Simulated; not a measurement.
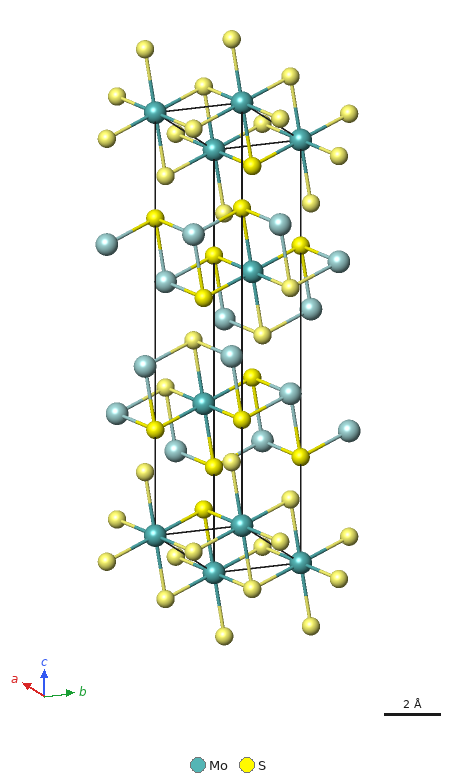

Figure 1. The input geometry (ball-and-stick view of the cell 3 times as large as that of the calculation, set on its symmetry axes, seen at an oblique angle; neighbours outside the cell are drawn fainter). An atom can appear more than once, as a periodic image. Near neighbours in the periodic cell (some may lie outside the picture): Mo has 6 S at 2.39 Å; S has 3 Mo at 2.39 Å.

**Single-point calculation of MoS₂ (part 1 of 3)**

System: MoS₂ (R-3m, 3 atoms in the cell).
Method: DFT PBE+U+J, spin-orbit coupling, plane waves, PAW, U = 4 eV, J = 0.9 eV on Mo atom 1 d.

The structure derives from an entry of the Crystallography Open Database. It belongs to a series of runs on one base structure; here: from atoms, default search. Figures and captions count atoms from 1; the log counts them from 0 in places.

## The input
```yaml
crystal:
  lattice:
    - [1.58550029, 0.91538902, 6.11499825]
    - [-1.58550029, 0.91538902, 6.11499825]
    - [0.0, -1.83077804, 6.11499825]
  atoms:
    - { symbol: Mo, position: [0.0, 0.0, 0.0], spin: 2.0, spin_axis: [0.57735, 0.57735, 0.57735] }
    - { symbol: S, position: [0.75, 0.75, 0.75] }
    - { symbol: S, position: [0.25, 0.25, 0.25] }
basis:
  ecutwfc: 420
  ecutrho_ratio: 4
kpoints:
  mp_grid: { grid: [7, 7, 7] }
hamiltonian:
  xc: pbe
  hubbard: { sites: [{ site: 0, l: d, u: 4.0, j: 0.9 }] }
scf:
  occupations: { method: gaussian, width: 0.05 }
output:
  forces: true
  stress: true
  eigenvalues: true
  populations: true
  hubbard: { sites: [{ site: 0, l: d }] }
  write_density: true
  write_potential: true
  elf: true
  volumetric_format: npy
magnetization:
  noncollinear: true
  spin_orbit: true
```

Launch command:
```bash
dft run input.yaml --threads 4 --pin off --max-ram 6144MiB --backend cpu --events-out ev --progress --plain --runs-dir out
```

## Log
```
Warning: output.stress: scf.convergence.dr2_threshold = 1e-7 eV (the SCF's general default) is looser than the 3e-10 eV advised for a printed stress (1e-10 eV for each atom of the cell: 3). What an SCF threshold leaves in a stress goes as its square root, and in the free energy as the threshold itself, and one threshold admits the most on a small cell: of the crystals measured, under no hybrid functional and no lock of the moments, on runs that ended without the residual-converged pass, on stresses that held no estimate of that error, the worst erred by over 100 MPa in a component at 1e-7 eV an atom and by under 5 at 1e-10. Set scf.convergence.dr2_threshold to 3e-10 eV or tighter. The threshold is an SCF's pass mark: one that does not reach it within its budget of iterations ends unconverged, or closes short of it on a stop that the run arms, and scf.convergence.dr2_threshold's page says what that costs each kind of run
basis.fft_grid_basis auto: the FFT boxes are laid along the combinations [[1, -1, 0], [0, 1, 0], [0, -1, 1]] of the cell's own vectors, 3.171, 6.383 and 3.171 Å long. The dense box has 24×45×24 points. Along the cell's own vectors, as sized, it would have 45×45×45, 3.52 times as many. basis.fft_grid_basis: typed keeps the cell's own vectors: state it where this run's energies or levels are differenced outside the engine with another run's, or held beside a run that keeps those vectors. Those combinations have planes normal to reciprocal vector 3, as the cell's own vectors have. Each planar average written beside output.write_density, output.write_potential has a row for each plane of the box: 24. The volumetric files lie along those combinations, not along the cell's own vectors: a cube or XSF file states them, and fields.json those of NumPy files.
Mo: projections on atomic orbitals take those of the free atom [Ar 3d10] 4s2 4p6 4d5 5s1, of charge +0.00 (hamiltonian.pseudopotentials.projection_atoms); the dataset's partial waves leave at most 3.4e-8 of an orbital's norm unspanned inside its sphere
S: projections on atomic orbitals take those of the free atom [Ne] 3s2 3p4, of charge +0.00 (hamiltonian.pseudopotentials.projection_atoms); the dataset's partial waves leave at most 1.5e-11 of an orbital's norm unspanned inside its sphere
Engine: dft, aarch64-unknown-linux-gnu
Pseudopotentials: kind: paw_fr
Pseudopotential: Mo, paw_fr, valence charge 14, recommended cutoff 420 eV (normal), Mo.paw#standard-fr
Pseudopotential: S, paw_fr, valence charge 6, recommended cutoff 420 eV (normal), S.paw#standard-fr
Functional definition: PBE
  parameter kappa = 0.804
  parameter beta = 0.06672455060314922
  exchange = pbe_x(kappa = kappa, mu = beta*pi^2/3)
  correlation = pbe_c(beta = beta)
Crystal: 3 atoms, lattice volume = 53.250 Å³
Basis set: ecut = 420 eV, 1023 PW (Γ), FFT grids on a1−a2, a2, −a2+a3, exchange–correlation on 48×90×48 points (8 copies of the dense FFT grid, shifted against one another)
Bands: 34, of which v1, the nominal top of the filled ones, is band 26 counted from 1 (25 counted from 0)
Symmetry: 2 space group operations
Magnetic group: BNS 2.4 (UNI 4), of the structure as read, at distance tolerance 3.8e-5 Å
k-points: 172 of 343
Projection manifold: j_resolved (fully-relativistic pseudo-atomic orbitals)
Non-local potential: Mo, projectors of the file, l = 0: 3, l = 1: 4, l = 2: 4, l = 3: 2
Non-local potential: S, projectors of the file, l = 0: 2, l = 1: 4, l = 2: 4
PAW form: soft (Blöchl's): semilocal exchange-correlation on the pseudo side does not see the compensation charge
PAW one-centre angular grid: Mo, 590 points (default); XC on 64 Gauss nodes
PAW one-centre angular grid: S, 110 points (default); XC on 64 Gauss nodes
Initial density: superposition of atomic densities (chi_scale 0.1, normalization cell)
Starting moments: Σ|m| = 2 μB on 1 of 3 sites
Initial wavefunctions: pseudopotential atomic-orbital guess
Functional: x = pbe(κ = 0.804, μ = 0.2195149727645171), c = pbe(β = 0.06672455060314922)
```

Cost: the run behind this (3 atoms in its input) needed 3.7 min (wall time) on 4 threads of Arm Neoverse V1, with a peak memory of 1.2 GiB. The host was shared, and the program was a development build.
